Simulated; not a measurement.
# Si: an axial (c/a) deformation path, part 2 of 2

Aim: for Si, relax the cell and look for other minima along an axial (c/a) path.

DFT PBE, scalar-relativistic, plane waves, PAW. Earlier steps stand in the parts before.

## (14) The same system, input altered

Contents of input.yaml:

```yaml
crystal:
  lattice:
    - [2.5594946293, 0.0, 0.0]
    - [-1.2797473146, 2.2165873698, 0.0]
    - [0.0, 0.0, 2.6607113453]
  atoms:
    - { symbol: Si, position: [0.0, 0.0, 0.0] }
basis:
  ecutwfc: 420
kpoints:
  mp_grid: { grid: [30, 30, 26] }
hamiltonian:
  xc: pbe
  hubbard: { sites: [{ species: Si, l: f, u_eff: 30.0 }] }
scf:
  occupations: { method: gaussian, width: 0.15 }
  max_iter: 60
output:
  forces: true
  eigenvalues: true
  stress: true
```

The run is started by

```
dft run input.yaml --threads 1 --pin off --max-ram 2560MiB --backend cpu --events-out ev --progress --plain --runs-dir out
```

Log:

```text
Error: inconsistent input (hamiltonian.hubbard.sites[].l, hamiltonian.hubbard.sites[].shell): the file of Si doesn't list 4f, and it can't be added: PBE doesn't bind the shell 4f of the free atom, whose level lies at +1.08 eV. Type an atom or ion with it (hamiltonian.pseudopotentials.projection_atoms), take another file or name another shell
```

Run time: 0.05 s. Hardware: 1 thread of Intel Xeon 6975P-C (Granite Rapids), shared host; peak memory 0.09 GiB.

## (15) Why it ended so

The run ended at the input check. It says: «inconsistent input (hamiltonian.hubbard.sites[].l, hamiltonian.hubbard.sites[].shell): the file of Si doesn't list 4f, and it can't be added: PBE doesn't bind the shell 4f of the free atom, whose level lies at +1.08 eV ...»

In the input, hamiltonian.hubbard.sites is [{species: Si, l: f, u_eff: 30.0}]. The Hubbard term names a species or shell that the system's potentials don't have.

Fix: delete hamiltonian.hubbard.sites.

## (16) ρ = 0.960

Contents of input.yaml:

```yaml
crystal:
  lattice:
    - [2.6783132713, 0.0, 0.0]
    - [-1.3391566356, 2.3194873322, 0.0]
    - [0.0, 0.0, 2.4298723551]
  atoms:
    - { symbol: Si, position: [0.0, 0.0, 0.0] }
basis:
  ecutwfc: 420
kpoints:
  mp_grid: { grid: [30, 30, 26] }
hamiltonian:
  xc: pbe
scf:
  occupations: { method: gaussian, width: 0.15 }
output:
  forces: true
  stress: true
  eigenvalues: true
  write_density: true
  write_potential: true
  elf: true
  volumetric_format: npy
```

The run is started by

```
dft run input.yaml --threads 1 --pin off --max-ram 2560MiB --backend cpu --events-out ev --progress --plain --runs-dir out
```

Log (excerpt; [...] marks lines left out):

```text
[...]
SCF converged after 6 iterations
Free energy (F): -635.499323 eV
[...]
E sigma→0 (E₀):  -635.497139 eV
Entropy (-TS):   -0.004367 eV (-4.367 meV/atom)
Fermi energy:    9.875482 eV
[...]
--- Forces (eV/Å), atoms counted from 1 ---
  atom   1  Si     0.00000000     0.00000000     0.00000000
[...]
--- Stress (GPa, compression-positive) ---
       -1.816951       0.000000       0.000000
       -0.000000      -1.816951       0.000000
        0.000000       0.000000       5.465578
  P = ⅓ Tr σ = 0.6106 GPa (6.106 kbar)
--- Band table (eV; the first three rows and the last of 1274) ---
  k-point 0: bands = ["-4.0166", "17.6446", "18.8074", "19.2459", "19.2459", "21.6321"]
[...]
```

It took 5.5 s on 1 thread of Intel Xeon 6975P-C (Granite Rapids), shared host; peak memory 0.49 GiB.

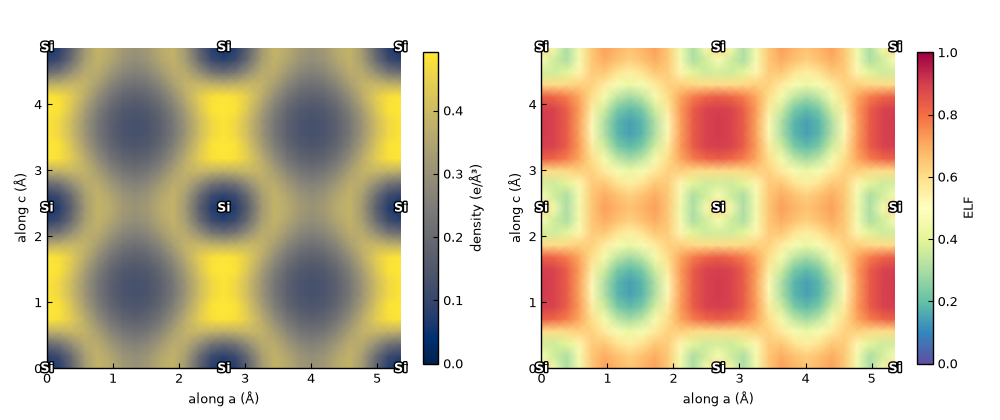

Density (left) and ELF (right) in a lattice plane of the grid's cell (edges 2.68 and 2.43 Å, at 0.000 of the third edge), which holds Si. Only atoms in the plane are labelled. Both are smooth fields of the valence electrons: close to the nuclei they are not physical.

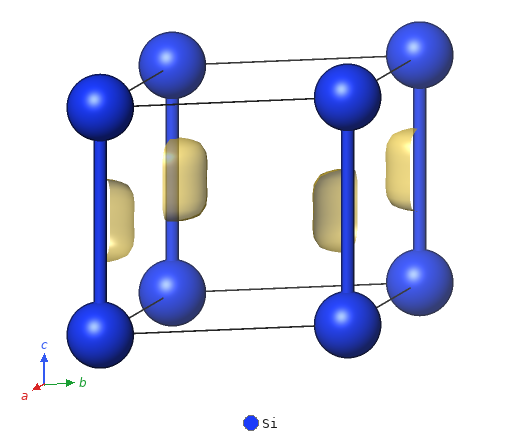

Surface of ELF = 0.84, drawn in one cell.

Outside the cores ELF peaks at 0.90 on the Si–Si line, 1.1 Å from Si.

## (17) Point ρ = 1.050

Contents of input.yaml:

```yaml
crystal:
  lattice:
    - [2.5994931935, 0.0, 0.0]
    - [-1.2997465967, 2.2512271425, 0.0]
    - [0.0, 0.0, 2.5794602363]
  atoms:
    - { symbol: Si, position: [0.0, 0.0, 0.0] }
basis:
  ecutwfc: 420
kpoints:
  mp_grid: { grid: [30, 30, 26] }
hamiltonian:
  xc: pbe
scf:
  occupations: { method: gaussian, width: 0.15 }
output:
  forces: true
  stress: true
  eigenvalues: true
```

The run is started by

```
dft run input.yaml --threads 1 --pin off --max-ram 2560MiB --backend cpu --events-out ev --progress --plain --runs-dir out
```

Log (excerpt; [...] marks lines left out):

```text
Warning: RAYON_NUM_THREADS=1 ignored (pool sized by the plan → 1); use --threads N
[...]
[... 3 set-up lines as earlier in the session ...]
[...]
Crystal: 1 atoms, lattice volume = 15.095 Å³
Basis set: ecut = 420 eV, 315 PW (Γ), exchange–correlation on 36×36×36 points (8 copies of the dense FFT grid, shifted against one another)
Bands: 6, of which v1, the nominal top of the filled ones, is band 2 counted from 1 (1 counted from 0)
[... 2 set-up lines as earlier in the session ...]
k-points: 1274 of 23400
[...]
SCF iter   1: F=—  HF=-635.482634 eV  |F-HF|=—  |Δ(HF+E_count)|=         —  Δρ=1.19e-3  dr2=1.74e-4  ethr=1.77e-3  ⟨swp⟩=4.9  Hψ=71175  notcnv=0
[...]
SCF iter   6: F=-635.482651 eV  HF=-635.482651 eV  |F-HF|=3.07e-12  |Δ(HF+E_count)|=  2.14e-11  Δρ=2.16e-7  dr2=7.39e-12  ethr=2.19e-12  ⟨swp⟩=1.3  Hψ=20705  notcnv=0
[...]
SCF converged after 6 iterations
Free energy (F): -635.482651 eV
[...]
E sigma→0 (E₀):  -635.480507 eV
Entropy (-TS):   -0.004288 eV (-4.288 meV/atom)
Fermi energy:    9.848938 eV
[...]
--- Forces (eV/Å), atoms counted from 1 ---
  atom   1  Si     0.00000000     0.00000000     0.00000000
[...]
--- Stress (GPa, compression-positive) ---
        4.550026      -0.000000       0.000000
       -0.000000       4.550026       0.000000
        0.000000       0.000000      -8.864480
  P = ⅓ Tr σ = 0.0785 GPa (0.785 kbar)
--- Band table (eV; the first three rows and the last of 1274) ---
  k-point 0: bands = ["-4.0644", "16.1155", "16.7299", "20.9202", "20.9202", "22.5373"]
[...]
```

It took 3.7 s on 1 thread of Intel Xeon 6975P-C (Granite Rapids), shared host; peak memory 0.48 GiB.

## (18) Point ρ = 0.800

Changes to input.yaml since step 17:

```diff
@@ -2,5 +2,5 @@
   lattice:
-    - [2.5994931935, 0.0, 0.0]
-    - [-1.2997465967, 2.2512271425, 0.0]
-    - [0.0, 0.0, 2.5794602363]
+    - [2.8461325487, 0.0, 0.0]
+    - [-1.4230662743, 2.4648230897, 0.0]
+    - [0.0, 0.0, 2.1517705668]
   atoms:
```

The run is started by

```
dft run input.yaml --threads 1 --pin off --max-ram 2560MiB --backend cpu --events-out ev --progress --plain --runs-dir out
```

Log (excerpt; [...] marks lines left out):

```text
Warning: RAYON_NUM_THREADS=1 ignored (pool sized by the plan → 1); use --threads N
[...]
[... 3 set-up lines as earlier in the session ...]
[...]
Crystal: 1 atoms, lattice volume = 15.095 Å³
Basis set: ecut = 420 eV, 283 PW (Γ), exchange–correlation on 40×40×30 points (8 copies of the dense FFT grid, shifted against one another)
Bands: 6, of which v1, the nominal top of the filled ones, is band 2 counted from 1 (1 counted from 0)
[... 2 set-up lines as earlier in the session ...]
k-points: 1274 of 23400
[...]
SCF iter   1: F=—  HF=-635.063255 eV  |F-HF|=—  |Δ(HF+E_count)|=         —  Δρ=2.51e-3  dr2=4.90e-4  ethr=1.77e-3  ⟨swp⟩=5.1  Hψ=73136  notcnv=0
[...]
SCF iter   6: F=-635.063613 eV  HF=-635.063613 eV  |F-HF|=3.96e-11  |Δ(HF+E_count)|=   3.43e-9  Δρ=8.78e-7  dr2=9.07e-11  ethr=3.42e-10  ⟨swp⟩=2.0  Hψ=24800  notcnv=0
[...]
SCF converged after 6 iterations
Free energy (F): -635.063613 eV
[...]
E sigma→0 (E₀):  -635.062096 eV
Entropy (-TS):   -0.003033 eV (-3.033 meV/atom)
Fermi energy:    9.693417 eV
[...]
--- Forces (eV/Å), atoms counted from 1 ---
  atom   1  Si     0.00000000     0.00000000     0.00000000
[...]
--- Stress (GPa, compression-positive) ---
      -11.815064       0.000000      -0.000000
        0.000000     -11.815064       0.000000
       -0.000000       0.000000      66.189625
  P = ⅓ Tr σ = 14.1865 GPa (141.865 kbar)
--- Band table (eV; the first three rows and the last of 1274) ---
  k-point 0: bands = ["-4.1581", "15.9222", "15.9222", "17.4076", "19.6999", "19.6999"]
[...]
```

Run time: 3.7 s. Hardware: 1 thread of Intel Xeon 6975P-C (Granite Rapids), shared host; peak memory 0.48 GiB.

## (19) Changed: n_extra_bands 1

Changes to input.yaml since step 18:

```diff
@@ -15,5 +15,6 @@
   occupations: { method: gaussian, width: 0.15 }
+  n_extra_bands: 1
 output:
   forces: true
+  eigenvalues: true
   stress: true
-  eigenvalues: true
```

The run is started by

```
dft run input.yaml --threads 1 --pin off --max-ram 2560MiB --backend cpu --events-out ev --progress --plain --runs-dir out
```

Log (excerpt; [...] marks lines left out):

```text
Warning: RAYON_NUM_THREADS=1 ignored (pool sized by the plan → 1); use --threads N
scf.n_extra_bands = 1 over 2 filled bands (N_el = 4.0): the run solves 3 bands
[...]
[... 3 set-up lines as earlier in the session ...]
[...]
Crystal: 1 atoms, lattice volume = 15.095 Å³
Basis set: ecut = 420 eV, 283 PW (Γ), exchange–correlation on 40×40×30 points (8 copies of the dense FFT grid, shifted against one another)
Bands: 3, of which v1, the nominal top of the filled ones, is band 2 counted from 1 (1 counted from 0)
[... 2 set-up lines as earlier in the session ...]
k-points: 1274 of 23400
[...]
SCF iter   1: F=—  HF=-635.063257 eV  |F-HF|=—  |Δ(HF+E_count)|=         —  Δρ=2.53e-3  dr2=4.89e-4  ethr=1.77e-3  ⟨swp⟩=4.9  Hψ=54270  notcnv=0
[...]
SCF iter   6: F=-635.063613 eV  HF=-635.063613 eV  |F-HF|=2.54e-10  |Δ(HF+E_count)|=  6.57e-10  Δρ=1.84e-6  dr2=4.76e-10  ethr=4.51e-11  ⟨swp⟩=1.2  Hψ=11617  notcnv=0
[...]
SCF converged after 6 iterations
Free energy (F): -635.063613 eV
[...]
E sigma→0 (E₀):  -635.062096 eV
Entropy (-TS):   -0.003033 eV (-3.033 meV/atom)
Fermi energy:    9.693413 eV
[...]
--- Forces (eV/Å), atoms counted from 1 ---
  atom   1  Si     0.00000000    -0.00000000     0.00000000
[...]
--- Stress (GPa, compression-positive) ---
      -11.814946      -0.000000      -0.000000
       -0.000000     -11.814946       0.000000
       -0.000000       0.000000      66.189142
  P = ⅓ Tr σ = 14.1864 GPa (141.864 kbar)
--- Band table (eV; the first three rows and the last of 1274) ---
  k-point 0: bands = ["-4.1581", "15.9221", "15.9221"]
[...]
```

Wall time 4.5 s (1 thread of Intel Xeon 6975P-C (Granite Rapids), shared host); peak memory 0.45 GiB.

```csv
run,ending,energy change,pressure (GPa),gap (eV),force (eV/Å),cycles,time
step 18,converged,0,14.2,0.00,0.00,6,3.7 s
variant,converged,0.0 meV/atom,14.2,0.00,0.00,6,4.5 s
```

Energy and cycle count are those of the reference, so the change (band count) left the result and the number of cycles as they were.

## (20) ρ = 1.300

Changes to input.yaml since step 18:

```diff
@@ -2,5 +2,5 @@
   lattice:
-    - [2.8461325487, 0.0, 0.0]
-    - [-1.4230662743, 2.4648230897, 0.0]
-    - [0.0, 0.0, 2.1517705668]
+    - [2.420865531, 0.0, 0.0]
+    - [-1.2104327655, 2.096531049, 0.0]
+    - [0.0, 0.0, 2.9741637286]
   atoms:
```

The run is started by

```
dft run input.yaml --threads 1 --pin off --max-ram 2560MiB --backend cpu --events-out ev --progress --plain --runs-dir out
```

Log (excerpt; [...] marks lines left out):

```text
[...]
SCF converged after 7 iterations
Free energy (F): -635.103127 eV
[...]
E sigma→0 (E₀):  -635.100581 eV
Entropy (-TS):   -0.005091 eV (-5.091 meV/atom)
Fermi energy:    9.834411 eV
[...]
--- Forces (eV/Å), atoms counted from 1 ---
  atom   1  Si    -0.00000000     0.00000000     0.00000000
[...]
--- Stress (GPa, compression-positive) ---
       22.776198      -0.000000       0.000000
       -0.000000      22.776198       0.000000
        0.000000       0.000000     -15.827045
  P = ⅓ Tr σ = 9.9085 GPa (99.085 kbar)
--- Band table (eV; the first three rows and the last of 1274) ---
  k-point 0: bands = ["-4.5419", "10.8911", "13.6300", "24.4979", "24.4979", "25.0423"]
[...]
```

Wall time 3.6 s (1 thread of Intel Xeon 6975P-C (Granite Rapids), shared host); peak memory 0.48 GiB.

## (21) All points together

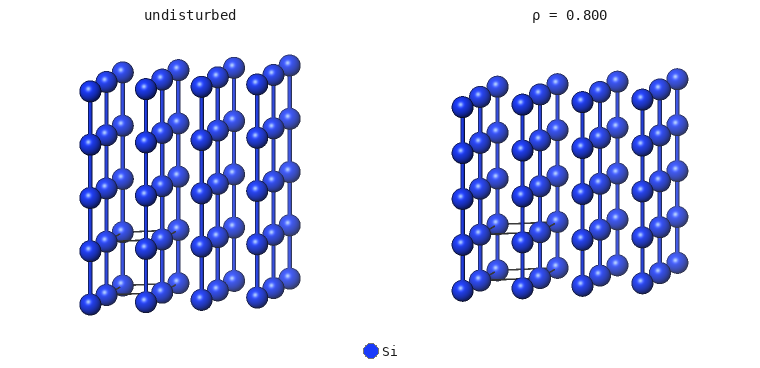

The undisturbed cell and the costliest point of the scan, at one scale, with neighbouring cells.

The scan, with free energies counted from the undisturbed cell:

```csv
ρ,ΔE (meV/atom),pressure (GPa),space group
0.800,442.6,14.2,P6/mmm
0.850,205.3,7.2,P6/mmm
0.920,42.0,2.0,P6/mmm
0.960,6.9,0.6,P6/mmm
1.000,0.0,0.0,P6/mmm
1.050,23.6,0.1,P6/mmm
1.100,74.3,1.0,P6/mmm
1.200,222.8,4.6,P6/mmm
1.300,403.1,9.9,P6/mmm
```

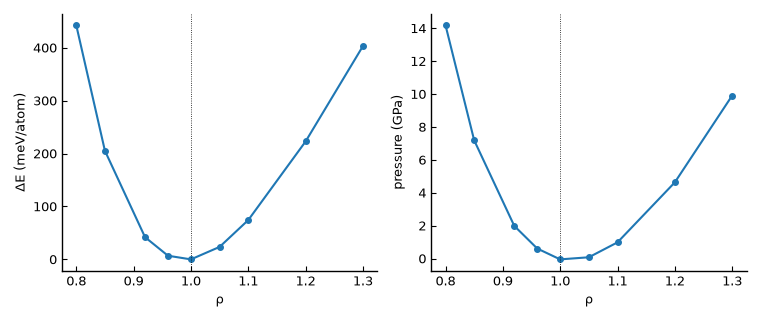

ΔE and pressure along the scan.

## (22) What came out

What follows sums up all 2 parts. Changes of volume or cell count from the first structure of part 1.

```
                                                                            quantity                                                                       value
                                                                        relaxed cell  a = 2.642 Å, b = 2.642 Å, c = 2.497 Å, α = 90.00°, β = 90.00°, γ = 120.00°
                                                                space group (0.01 Å)                                                            P6/mmm (No. 191)
                                                                              volume                                                               15.10 Å³/atom
                                                                       highest point                                                 442.6 meV/atom at ρ = 0.800
                             step 5, run with dr2_threshold 1.0e-14 (against step 4)                                                     converged, 9 SCF cycles
          step 9, run with occupations.method fixed, width left out (against step 8)                                 converged, 6 SCF cycles; not a sound result
step 14, run with hubbard.sites [{species: Si, l: f, u_eff: 30.0}] (against step 13)                                                                     refused
                                 step 19, run with n_extra_bands 1 (against step 18)                                                                0.0 meV/atom
```

The relaxed volume is 2.9 % larger than at the start. The undisturbed cell stays the lowest of the sampled points. No sampled point inside the path is a dip, apart from those named.
